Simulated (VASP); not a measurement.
# Band structure of SnTe

SnTe, cubic, space group Fm3̄m (No. 225), a = 6.378 Å. The plot shows bands taken from an r²SCAN calculation by VASP (6 × 6 × 6 k-points). Zero is the top of the valence band.

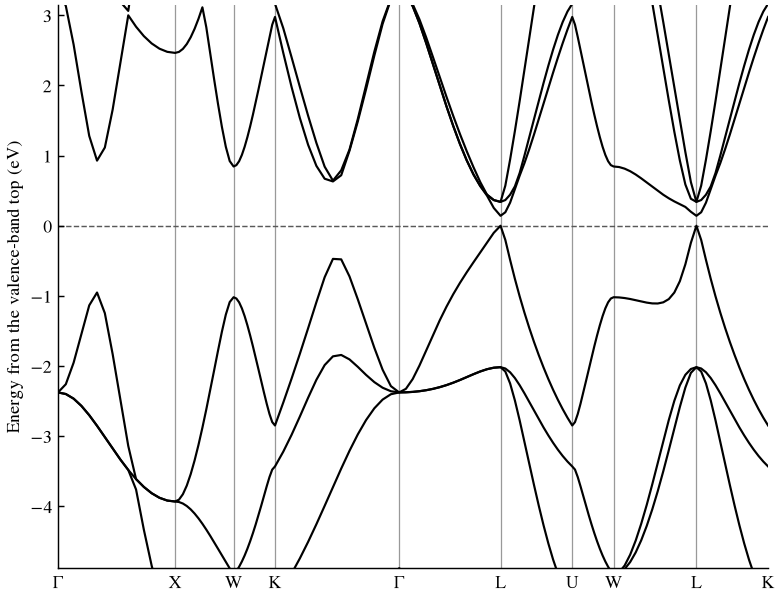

Both band edges lie at L on this path. The gap is 0.14 eV and direct on this path, to within 0.01 eV. The run leaves out spin–orbit coupling, which for Te and Sn splits and shifts bands noticeably.

| point | highest filled (eV) | lowest empty (eV) | difference (eV) |
| --- | --- | --- | --- |
| Γ | −2.38 | 3.36 | 5.74 |
| X | −3.93 | 2.46 | 6.40 |
| W | −1.02 | 0.85 | 1.86 |
| K | −2.85 | 2.98 | 5.83 |
| L | 0.00 | 0.14 | 0.14 |
| U | −2.85 | 2.98 | 5.83 |

Some of these levels lie outside the frame of the plot.

Cost of the run (VASP, SCF and bands, r2SCAN, SnTe, 2 atoms, k-mesh 6×6×6, cutoff 400 eV): 1.7 min of wall time on 2 MPI ranks of AMD EPYC 9R45 (Zen 5), shared host.
